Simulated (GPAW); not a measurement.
# TlBr: electron bands

TlBr (space group Fm3̄m, No. 225), with a = 6.684 Å. The plot shows bands taken from an LDA calculation by GPAW (a plane-wave cutoff of 450 eV). Dots are the computed points. Zero is the top of the valence band.

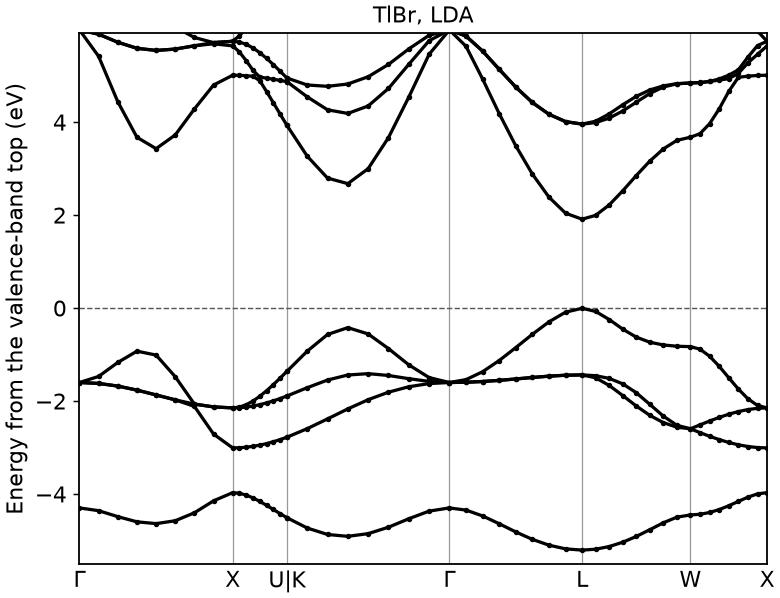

Both band edges lie at L on this path. The smallest gap on the path, 1.92 eV, is a vertical one to within 0.01 eV. The top valence bands (3 of them) reach down to −3.0 eV. A gap of 1.0 eV parts them from the next set. Gaps from LDA tend to fall short of measured ones, often by a third or more. No spin–orbit coupling is included, which for Tl changes the bands noticeably. TlBr normally takes another structure (Pm3̄m).

| point | highest filled (eV) | lowest empty (eV) | difference (eV) |
| --- | --- | --- | --- |
| Γ | −1.60 | 5.99 | 7.58 |
| X | −2.14 | 5.01 | 7.16 |
| U | −1.36 | 3.94 | 5.29 |
| K | −1.36 | 3.94 | 5.29 |
| L | 0.00 | 1.92 | 1.92 |
| W | −0.82 | 3.68 | 4.50 |

Some of these levels lie outside the frame of the plot.

Measured cost of this study's runs, whether or not they are used above (GPAW, LDA, TlBr, 2 atoms, cutoff 450 eV), all on 4 MPI ranks of Arm Neoverse V1, shared host:

| run | k-mesh | wall time |
| --- | --- | --- |
| SCF | 6×6×6 | 4.9 s |
| bands | – | 9.7 s |

Each time is that of one step. Some steps read the files of earlier runs, which need not all be listed here.
